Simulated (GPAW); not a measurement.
## Bi2Te3 (Tellurobismuthite): G0W0 with GPAW, start to end

How does a plane-wave GW calculation on Bi2Te3 (Tellurobismuthite) run from the first input to the gap?

Main program and level: GPAW 26.7.0; LDA and many-body steps on it, plane waves.

**The experiments to reproduce.**

- Gap 0.17 eV: experimental band gap; bulk crystal (literature value for pristine bulk) (quoted in “Vacancy and Antisite-Induced Ferromagnetism in Liquid-Phase Exfoliated Bi2Te3”, 2024, arxiv:2412.10539).

- Gap 145 meV: indirect bulk gap, separation between bulk valence band and bulk conduction band from ARPES; ARPES (He I, 21.2 eV); 300 K; film (10 quintuple layer MBE film, air-exposed for 5 min so that the conduction band is occupied) on BaF2 (111) (“Intrinsic conduction through topological surface states of insulating Bi2Te3 epitaxial thin films”, 2014, arxiv:1410.1356).

- Gap 175 ± 10 meV: direct gap in the mirror planes; Landau level spectroscopy, quoted from earlier work; film (quoted in “Electronic band structure of Sb2Te3”, 2023, arxiv:2312.07402).

- Gap 0.15 eV: experimental band gap, approximate, quoted from earlier work; bulk crystal (quoted in “Free-electron creation at the 60° twin boundary in Bi2Te3”, 2016, pmc:4990697).

- Gap 0.14 eV: indirect optical gap from Tauc plot; FTIR optical absorption; 300 K; ceramic (individual Bi2Te3) (“Metavalently bonded tellurides: the essence of improved thermoelectric performance in elemental Te”, 2024, pmc:11014947).

This is a selection; 1 further report is not listed.

**1. The starting structure**

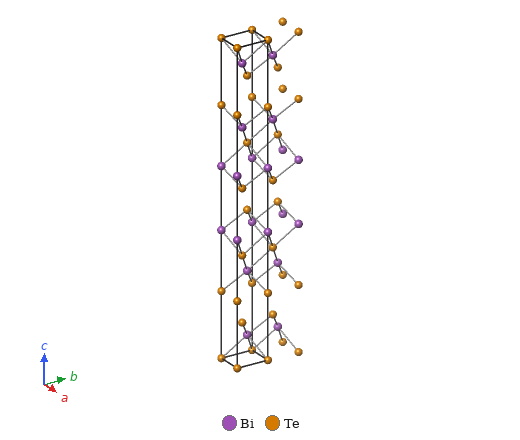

The starting structure, seen slightly off an axis (bismuth purple, tellurium orange). 1×2×1 cells are drawn. This picture shows the conventional cell, with its axes. Bonds to atoms that aren't drawn are left out. Some periodic images of atoms are drawn too.

Structure file:

```cif
data_structure
_symmetry_space_group_name_H-M 'R-3m:H'
_symmetry_Int_Tables_number 166
_cell_length_a 4.3860
_cell_length_b 4.3860
_cell_length_c 30.4970
_cell_angle_alpha 90.000
_cell_angle_beta 90.000
_cell_angle_gamma 120.000
_cell_volume 508.07
loop_
_atom_site_label
_atom_site_type_symbol
_atom_site_symmetry_multiplicity
_atom_site_Wyckoff_symbol
_atom_site_fract_x
_atom_site_fract_y
_atom_site_fract_z
_atom_site_occupancy
Bi1 Bi 6 c 0.66667 0.33333 0.73333 1
Te1 Te 3 a 0.00000 0.00000 0.00000 1
Te2 Te 6 c 0.33333 0.66667 0.87617 1
```

The cell and positions come from the Crystallography Open Database and are kept as given unless a step says otherwise. Spin-orbit coupling is left out unless a step names it.

**2. Ground state**

This step: GPAW 26.7.0; DFT, LDA, plane waves, PAW.

The ground-state density comes first.

run.py reads:

```python
import json
import numpy as np
from gpaw.mpi import world
from ase import Atoms
from gpaw import GPAW, PW, FermiDirac

atoms = Atoms(['Bi', 'Bi', 'Te', 'Te', 'Te'],
    cell=[[2.1930000000, 1.2661291403, 10.1656666667],
      [-2.1930000000, 1.2661291403, 10.1656666667],
      [0.0000000000, -2.5322582807, 10.1656666667]],
    scaled_positions=[[0.4000000000, 0.4000000000, 0.4000000000],
      [0.6000000000, 0.6000000000, 0.6000000000],
      [0.0000000000, 0.0000000000, 0.0000000000],
      [0.2095000000, 0.2095000000, 0.2095000000],
      [0.7905000000, 0.7905000000, 0.7905000000]],
    pbc=(True, True, True))
calc = GPAW(mode=PW(450),
    xc='LDA',
    kpts={'size': (6, 6, 6), 'gamma': True},
    occupations=FermiDirac(0.001),
    nbands=-8,
    convergence={'density': 1e-6, 'bands': -3},
    maxiter=100,
    txt='gs.txt')
atoms.calc = calc
res = {'energy': atoms.get_potential_energy()}
kpts = calc.get_ibz_k_points()
res['kpts'] = kpts
res['eigenvalues'] = [calc.get_eigenvalues(kpt=k) for k in range(len(kpts))]
res['n_electrons'] = calc.get_number_of_electrons()
calc.write('gs.gpw')

if world.rank == 0:
    with open('result.json', 'w') as f:
        json.dump(res, f, default=lambda x: x.tolist())
```

Run with:

```bash
> mpirun -n 4 gpaw python run.py
```

Numbers of over 12 decimals in the logs are rounded to 6 here.

The log of the run:

```text
__  _  _
 | _ |_)|_||  |
 |__||  | ||/\| - 26.7.0

Input parameters:
  mode=PW(ecut=450.000000),
  convergence={'density': 1e-06, 'bands': -3},
  kpts=MonkhorstPack(size=(6, 6, 6), gamma=True),
  maxiter=100,
  nbands=-8,
  occupations=Occupations(name='fermi-dirac', width=0.001, fixmagmom=False),
  xc=XC(name='LDA')
  [... matrices ...]
Diagonalizing LCAO Hamiltonian
Converting LCAO to pw mode

       Te

       Bi

       Bi

       Te

       Te

Atoms  # Å, Bohr magnetons
|   | symbol |        x |         y |         z |    initial magnetic moments |
| 0 |     Bi | 0.000000 | -0.000000 | 12.198800 | ( 0.0000,  0.0000,  0.0000) |
| 1 |     Bi | 0.000000 | -0.000000 | 18.298200 | ( 0.0000,  0.0000,  0.0000) |
| 2 |     Te | 0.000000 |  0.000000 |  0.000000 | ( 0.0000,  0.0000,  0.0000) |
| 3 |     Te | 0.000000 | -0.000000 |  6.389122 | ( 0.0000,  0.0000,  0.0000) |
| 4 |     Te | 0.000000 | -0.000000 | 24.107879 | ( 0.0000,  0.0000,  0.0000) |

Unit cell  # Å
| periodic |         x |         y |         z |   lengths |    angles |
|      yes |  2.193000 |  1.266129 | 10.165667 | 10.476312 | 24.166112 |
|      yes | -2.193000 |  1.266129 | 10.165667 | 10.476312 | 24.166112 |
|      yes |  0.000000 | -2.532258 | 10.165667 | 10.476312 | 24.166112 |

Number of symmetries: 12
Symmetry operations  # r_c * U_cc + t_c -> r_c
|    | kind |            matrix            |
|  0 |  E   |  1, 0, 0,  0, 1, 0,  0, 0, 1 |
|  1 |  σ   |  1, 0, 0,  0, 0, 1,  0, 1, 0 |
|  2 |  σ   |  0, 1, 0,  1, 0, 0,  0, 0, 1 |
|  3 |  C3  |  0, 1, 0,  0, 0, 1,  1, 0, 0 |
|  4 |  C3  |  0, 0, 1,  1, 0, 0,  0, 1, 0 |
|  5 |  σ   |  0, 0, 1,  0, 1, 0,  1, 0, 0 |
|  6 |  C2  |  0, 0,-1,  0,-1, 0, -1, 0, 0 |
|  7 |  S6  |  0, 0,-1, -1, 0, 0,  0,-1, 0 |
|  8 |  S6  |  0,-1, 0,  0, 0,-1, -1, 0, 0 |
|  9 |  C2  |  0,-1, 0, -1, 0, 0,  0, 0,-1 |
| 10 |  C2  | -1, 0, 0,  0, 0,-1,  0,-1, 0 |
| 11 |  i   | -1, 0, 0,  0,-1, 0,  0, 0,-1 |

BZ-sampling:
  Number of BZ points: 216
  Number of IBZ points: 32

  Monkhorst-Pack size: [6, 6, 6]
  Monkhorst-Pack shift: [0.083333, 0.083333, 0.083333]

K-points  # in reciprocal-cell coordinates
|     |                                coordinates |     weight |
|   0 | (  0.00000000,   0.00000000,   0.00000000) | 0.00462963 |
|   1 | (  0.16666667,   0.00000000,  -0.16666667) | 0.02777778 |
|   2 | (  0.16666667,   0.00000000,   0.00000000) | 0.02777778 |
|   3 | (  0.16666667,   0.16666667,  -0.16666667) | 0.02777778 |
|   4 | (  0.16666667,   0.16666667,   0.00000000) | 0.02777778 |
|   5 | (  0.16666667,   0.16666667,   0.16666667) | 0.00925926 |
|   6 | (  0.33333333,  -0.16666667,  -0.16666667) | 0.02777778 |
|   7 | (  0.33333333,   0.00000000,  -0.33333333) | 0.02777778 |
|   8 | (  0.33333333,   0.00000000,  -0.16666667) | 0.05555556 |
|   9 | (  0.33333333,   0.00000000,   0.00000000) | 0.02777778 |
| ... |                                            |            |
|  31 | (  0.50000000,   0.50000000,   0.50000000) | 0.00462963 |

Plane wave coefficients: 3698
Cutoff: 450.000000 eV

Spin-components: 1 (collinear spins)
Bands:           32
Projectors:      27
Spin-degeneracy: 2
Datatype:        complex128

  Storage: CPU
  Wave functions: 60_243_968 bytes (15_060_992 per core)
  Projectors: 47_065_600 bytes (11_766_400 per core)
  [... matrices ...]
Parallelization:
  kpt:    4
  domain: 1
  band:   1

Density:
  Valence electrons: 48.0
  Components: 1
  Grid points: [54 54 54]
  Charge: 0.0  # |e|

Potential:
  Grid points: [54 54 54]

species:
  Bi:
    name:    Bismuth
    Z:       83.0
    valence: 15
    core:    68
    charge:  0.0  # [|e|]
    compensation charges:
      type: gauss
      rc: 0.38  # [Å]
      lmax: 2
    cutoffs:
      filter: 2.23  # [Å]
      core: 2.33  # [Å]
    projectors
    | kind |    occ | energy [eV] | rcut [Å] |
    |   6s |  2.000 |     -14.665 |    1.286 |
    |   6p |  3.000 |      -4.777 |    1.275 |
    |   5d | 10.000 |     -27.225 |    1.349 |
    |    s |        |      12.546 |    1.286 |
    |    p |        |      22.434 |    1.275 |
    |    d |        |      -0.013 |    1.349 |

    Using partial waves for Bi as LCAO basis

  Te:
    name:    Tellurium
    Z:       52.0
    valence: 6
    core:    46
    charge:  0.0  # [|e|]
    compensation charges:
      type: gauss
      rc: 0.36  # [Å]
      lmax: 2
    cutoffs:
      filter: 2.09  # [Å]
      core: 3.17  # [Å]
    projectors
    | kind |    occ | energy [eV] | rcut [Å] |
    |   5s |  2.000 |     -15.337 |    1.180 |
    |   5p |  4.000 |      -6.113 |    1.196 |
    |    s |        |      11.875 |    1.180 |
    |    p |        |      21.098 |    1.196 |
    |    d |        |       0.000 |    1.238 |

    Using partial waves for Te as LCAO basis

Reference energy: -1722989.183779  # eV

eigensolver:
  PPCG
  Converge bands: -3
  niter=2

density mixing:
  MSR1-Mixer
  Pratt-step length: 0.05
  Maximum mixing coefficient: 0.75
  Old densities: 10
  SVD Regularization: 0.005
  Good broyden scale: 1.0
  Trust region scale: 1.0
  Backstep threshold: 4.0
  History deletion threshold: 6.0
  Fourier metric: weight=20.0, sigma=0.015

occupation numbers:
  Fermi-Dirac:
    width: 0.0010  # eV

poisson solver:
  ecut: 3600.000000  # eV

xc functional:
  name: None

Initialization done in: 3.691 s

convergence criteria:
- Maximum integral of absolute [dens]ity change: 1e-06 electrons / valence electron
- Maximum [total energy] change in last 3 cyles: 0.0005 eV / valence electron
- Maximum integral of absolute [eigenst]ate change: 4e-08 eV^2 / valence electron
maximum number of iterations: 100

SCF iterations
|iter     |     time |      energy | eigst |  dens |
|iter:   1|  |  -23.669796 | -0.07 |       |
|iter:   2|  |  -23.608876 | -1.60 | -1.35 |
|iter:   3|  |  -23.553379 | -2.15 | -1.40 |
|iter:   4|  |  -23.433672 | -2.26 | -1.60 |
|iter:   5|  |  -23.427797 | -3.40 | -1.96 |
|iter:   6|  |  -23.426408c| -4.02 | -2.31 |
|iter:   7|  |  -23.426496c| -5.25 | -3.21 |
|iter:   8|  |  -23.426527c| -5.80 | -3.67 |
|iter:   9|  |  -23.426528c| -6.92 | -4.60 |
|iter:  10|  |  -23.426529c| -7.91c| -4.83 |
|iter:  11|  |  -23.426529c| -8.53c| -5.40 |
|iter:  12|  |  -23.426529c| -9.05c| -6.20c|

Converged in 12 steps
SCF loop duration: 100.888 s (8.407 s/step)
Energy contributions relative to reference atoms: (reference = -1722989.183779)
  [... matrices ...]
Energy contributions:
  Kinetic:          50.267144
  Coulomb:         -49.194094
  Zero:             -2.435295
  External:          0.000000
  Xc:              -22.064283
  Entropy:          -0.000000
  Spinorbit:         0.000000
  ----------------------------
  Free energy:     -23.426529
  Extrapolated:    -23.426529

dipole moment: (-0.000000, 0.000000, -130.901659)  # |e|*Ang

Fermi level: 5.775
Eigenvalues  # (at kpt = [0.000, 0.000, 0.000])
| band index |      eig [eV] | occ [0-2] |
|          0 |       -17.593 |     2.000 |
|        ... |               |           |
|         16 |         3.559 |     2.000 |
|         17 |         3.919 |     2.000 |
|         18 |         3.919 |     2.000 |
|         19 |         3.947 |     2.000 |
|         20 |         3.947 |     2.000 |
|         21 |         4.805 |     2.000 |
|         22 |         4.805 |     2.000 |
|         23 |         5.661 |     2.000 |
|         24 |         5.844 |     0.000 |
|         25 |         6.267 |     0.000 |
|         26 |         6.267 |     0.000 |
|         27 |         7.566 |     0.000 |
|         28 |         7.715 |     0.000 |
|         29 |         7.715 |     0.000 |
|         30 |        10.489 |     0.000 |
|         31 |        10.965 |     0.000 |

Gap: 0.182 eV
Transition (v -> c):
  (s=0, k=0, n=23, [0.00, 0.00, 0.00]) -> (s=0, k=0, n=24, [0.00, 0.00, 0.00])
No difference between direct/indirect transitions
# Writing to gs.gpw (mode='')
  [... matrices ...]
```

It took 1.8 min on 4 MPI ranks of Arm Neoverse V1, shared host; peak memory 1.3 GiB.

This step gave:

```yaml
total_energy: -23.43 eV
gap: 0.1822 eV
k_of_the_valence_top: 0, 0, 0
k_of_the_conduction_bottom: 0, 0, 0
least_direct_gap: 0.1822 eV
```

The gap is direct, at Γ.

**3. Bands along the symmetry lines**

The cheap functional maps the bands first; the places of the edges decide which points the dearer methods must see.

run.py reads:

```python
import json
import numpy as np
from gpaw.mpi import world
from gpaw import GPAW

path = [[0.000000, 0.000000, 0.000000],
    [0.062500, 0.062500, 0.062500],
    [0.125000, 0.125000, 0.125000],
    [0.187500, 0.187500, 0.187500],
    [0.250000, 0.250000, 0.250000],
    [0.312500, 0.312500, 0.312500],
    [0.375000, 0.375000, 0.375000],
    [0.437500, 0.437500, 0.437500],
    [0.500000, 0.500000, 0.500000],
    [0.540374, 0.459626, 0.500000],
    [0.580748, 0.419252, 0.500000],
    [0.621122, 0.378878, 0.500000],
    [0.661496, 0.338504, 0.500000],
    [0.701870, 0.298130, 0.500000],
    [0.742244, 0.257756, 0.500000],
    [0.782618, 0.217382, 0.500000],
    [0.822992, 0.177008, 0.500000],
    [0.500000, -0.177008, 0.177008],
    [0.500000, -0.154882, 0.154882],
    [0.500000, -0.132756, 0.132756],
    [0.500000, -0.110630, 0.110630],
    [0.500000, -0.088504, 0.088504],
    [0.500000, -0.066378, 0.066378],
    [0.500000, -0.044252, 0.044252],
    [0.500000, -0.022126, 0.022126],
    [0.500000, 0.000000, 0.000000],
    [0.437500, 0.000000, 0.000000],
    [0.375000, 0.000000, 0.000000],
    [0.312500, 0.000000, 0.000000],
    [0.250000, 0.000000, 0.000000],
    [0.187500, 0.000000, 0.000000],
    [0.125000, 0.000000, 0.000000],
    [0.062500, 0.000000, 0.000000],
    [0.000000, 0.000000, 0.000000],
    [0.042313, -0.042313, 0.000000],
    [0.084626, -0.084626, 0.000000],
    [0.126939, -0.126939, 0.000000],
    [0.169252, -0.169252, 0.000000],
    [0.211565, -0.211565, 0.000000],
    [0.253878, -0.253878, 0.000000],
    [0.296191, -0.296191, 0.000000],
    [0.338504, -0.338504, 0.000000],
    [0.661496, 0.000000, 0.338504],
    [0.641309, 0.000000, 0.358691],
    [0.621122, 0.000000, 0.378878],
    [0.600935, 0.000000, 0.399065],
    [0.580748, 0.000000, 0.419252],
    [0.560561, 0.000000, 0.439439],
    [0.540374, 0.000000, 0.459626],
    [0.520187, 0.000000, 0.479813],
    [0.500000, 0.000000, 0.500000],
    [0.437500, 0.000000, 0.437500],
    [0.375000, 0.000000, 0.375000],
    [0.312500, 0.000000, 0.312500],
    [0.250000, 0.000000, 0.250000],
    [0.187500, 0.000000, 0.187500],
    [0.125000, 0.000000, 0.125000],
    [0.062500, 0.000000, 0.062500],
    [0.000000, 0.000000, 0.000000]]
calc = GPAW('gs.gpw').fixed_density(kpts=path,
    symmetry='off',
    nbands=34,
    convergence={'bands': 30},
    txt='bands.txt')
res = {}
kpts = calc.get_ibz_k_points()
res['kpts'] = kpts
res['eigenvalues'] = [calc.get_eigenvalues(kpt=k) for k in range(len(kpts))]
res['n_electrons'] = calc.get_number_of_electrons()

if world.rank == 0:
    with open('result.json', 'w') as f:
        json.dump(res, f, default=lambda x: x.tolist())
```

Run with:

```bash
> mpirun -n 4 gpaw python run.py
```

The log of the run:

```text
Diagonalizing LCAO Hamiltonian
Converting LCAO to pw mode
convergence criteria:
- Maximum integral of absolute [eigenst]ate change: 4e-08 eV^2 / valence electron
maximum number of iterations: 100

SCF iterations
|iter     |     time |      energy | eigst |  dens |
|iter:   1|  |             | +0.14 |       |
|iter:   2|  |             | -1.14 |       |
|iter:   3|  |             | -2.88 |       |
|iter:   4|  |             | -4.43 |       |
|iter:   5|  |             | -5.94 |       |
|iter:   6|  |             | -7.30 |       |
|iter:   7|  |             | -7.93c|       |
SCF steps: 7
  __  _  _
 | _ |_)|_||  |
 |__||  | ||/\| - 26.7.0

Input parameters:
  mode=PW(ecut=450.000000),
  convergence={'bands': 30},
  gpts=array([54, 54, 54]),
  kpts=KPoints(kpts=array([[ 0.      ,  0.      ,  0.      ],
         [ 0.0625  ,  0.0625  ,  0.0625  ],
         [ 0.125   ,  0.125   ,  0.125   ],
         [ 0.1875  ,  0.1875  ,  0.1875  ],
[...]
[ 0.540374,  0.459626,  0.5     ],
         [ 0.580748,  0.419252,  0.5     ],
         [ 0.621122,  0.378878,  0.5     ],
[...]
[ 0.5     , -0.177008,  0.177008],
         [ 0.5     , -0.154882,  0.154882],
         [ 0.5     , -0.132756,  0.132756],
[...]
[ 0.5     , -0.088504,  0.088504],
         [ 0.5     , -0.066378,  0.066378],
         [ 0.5     , -0.044252,  0.044252],
         [ 0.5     , -0.022126,  0.022126],
[...]
[ 0.296191, -0.296191,  0.      ],
         [ 0.338504, -0.338504,  0.      ],
         [ 0.661496,  0.      ,  0.338504],
         [ 0.641309,  0.      ,  0.358691],
         [ 0.621122,  0.      ,  0.378878],
[...]
[ 0.540374,  0.      ,  0.459626],
         [ 0.520187,  0.      ,  0.479813],
[...]
[ 0.125   ,  0.      ,  0.125   ],
         [ 0.0625  ,  0.      ,  0.0625  ],
         [ 0.      ,  0.      ,  0.      ]])),
  maxiter=100,
  nbands=34,
  occupations=Occupations(name='fermi-dirac', width=0.001, fixmagmom=False),
  parallel={},
  symmetry=Symmetry(point_group=False, time_reversal=False),
  xc=XC(name='LDA')
  [... matrices ...]
timing:  # [seconds]
  Total: 0.027  # ━━━━━━━━━━━━━━━━━━━━━━━━━━━━━━━━━━━━━━━━━━━━━━━━━━━━━━━━━━━
```

The job ended after 1.9 min (4 MPI ranks; peak memory 1.8 GiB).

Numbers from this step:

| Quantity | Value |
| --- | --- |
| gap | 0.1822 eV |
| k of the valence top | 0, 0, 0 |
| k of the conduction bottom | 0, 0, 0 |
| least direct gap | 0.1822 eV |

The gap is 0.182 eV, as in the run before at this level.

The electronic bands at the labelled points (eV, zero at the top of the highest filled band):

```
     point  band 21  band 22  band 23  band 24  band 25  band 26  band 27  band 28
         Γ    -1.71    -0.86    -0.86     0.00     0.18     0.61     0.61     1.90
         T    -1.43    -1.15    -1.15    -0.49     0.78     1.09     1.09     1.59
        H2    -2.58    -1.95    -0.98    -0.78     1.13     1.40     2.47     3.18
jump to H0    -2.58    -1.95    -0.98    -0.78     1.13     1.40     2.47     3.18
         L    -2.92    -2.42    -0.91    -0.50     0.49     1.01     2.70     2.73
         Γ    -1.71    -0.86    -0.86     0.00     0.18     0.61     0.61     1.90
        S0    -2.99    -1.63    -1.39    -0.65     1.01     1.95     2.00     3.57
jump to S2    -2.99    -1.63    -1.39    -0.65     1.01     1.95     2.00     3.57
         F    -2.00    -1.85    -1.54    -0.95     0.79     1.47     2.01     2.58
         Γ    -1.71    -0.86    -0.86     0.00     0.18     0.61     0.61     1.90
```

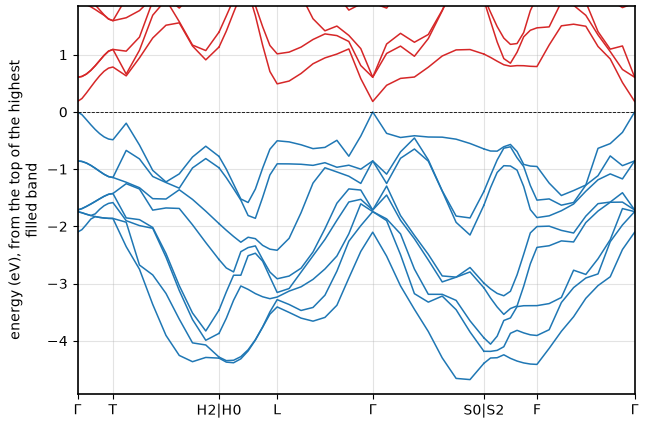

Electronic bands along the path; lines of filled and empty bands in two colours.

**4. Empty states on the mesh, 4×4×4 mesh, 580 bands**

The sums over transitions need many empty states on a uniform mesh; this step solves for them.

run.py reads:

```python
import json
import numpy as np
from gpaw.mpi import world
from gpaw import GPAW

calc = GPAW('gs.gpw').fixed_density(kpts={'size': (4, 4, 4), 'gamma': True},
    parallel={'domain': 1, 'band': 1},
    txt='nscf.txt')
calc.diagonalize_full_hamiltonian(nbands=580)
calc.write('full.gpw', mode='all')
res = {}
kpts = calc.get_ibz_k_points()
res['kpts'] = kpts
res['eigenvalues'] = [calc.get_eigenvalues(kpt=k) for k in range(len(kpts))]
res['n_electrons'] = calc.get_number_of_electrons()

if world.rank == 0:
    with open('result.json', 'w') as f:
        json.dump(res, f, default=lambda x: x.tolist())
```

Run with:

```bash
> mpirun -n 4 gpaw python run.py
```

The log of the run:

```text
Diagonalizing LCAO Hamiltonian
Converting LCAO to pw mode
convergence criteria:
- Maximum integral of absolute [eigenst]ate change: 4e-08 eV^2 / valence electron
maximum number of iterations: 100

SCF iterations
|iter     |     time |      energy | eigst |  dens |
|iter:   1|  |             | -0.11 |       |
|iter:   2|  |             | -1.44 |       |
|iter:   3|  |             | -3.19 |       |
|iter:   4|  |             | -4.49 |       |
|iter:   5|  |             | -5.46 |       |
|iter:   6|  |             | -6.41 |       |
|iter:   7|  |             | -7.25 |       |
|iter:   8|  |             | -7.92c|       |
SCF steps: 8
  __  _  _
 | _ |_)|_||  |
 |__||  | ||/\| - 26.7.0

Input parameters:
  mode=PW(ecut=450.000000),
  convergence={'density': 1e-06, 'bands': -3},
  gpts=array([54, 54, 54]),
  kpts=MonkhorstPack(size=(4, 4, 4), gamma=True),
  maxiter=100,
  nbands=32,
  occupations=Occupations(name='fermi-dirac', width=0.001, fixmagmom=False),
  parallel={'domain': 1, 'band': 1},
  xc=XC(name='LDA')
Matrix size: 3686x3686
# Writing to full.gpw (mode='all')
  [... matrices ...]

timing:  # [seconds]
  Total: 265.141  # ━━━━━━━━━━━━━━━━━━━━━━━━━━━━━━━━━━━━━━━━━━━━━━━━━━━━━━━━━
```

The job ended after 5 min (4 MPI ranks; peak memory 6.2 GiB; 20 min of CPU time).

Numbers from this step:

```
gap                                                           : 0.1822 eV
k of the valence top                                          : 0, 0, 0
k of the conduction bottom                                    : 0, 0, 0
least direct gap                                              : 0.1822 eV
k points computed                                             : 13
lowest point of the top converged band, above the valence top : 116.1423 eV
```

On this mesh the gap is 0.182 eV.

(Part 1 of 2 ends here.)

[Paths, hosts, dates, memory and timing lines, banners, echoed tables and standing remarks are left out of the program output.]

[Logs are printed without paths, hosts, clocks, repeated set-up lines and the standing remarks that a program may print on its own settings, such as how far it seeks lower states.]

[Runs of the session that timed out or met a known fault of the program may be left out.]

[Hosts, paths, dates, database ids (printed as entryN), source tags and the programs' standing remarks are cut or masked in the printed files.]
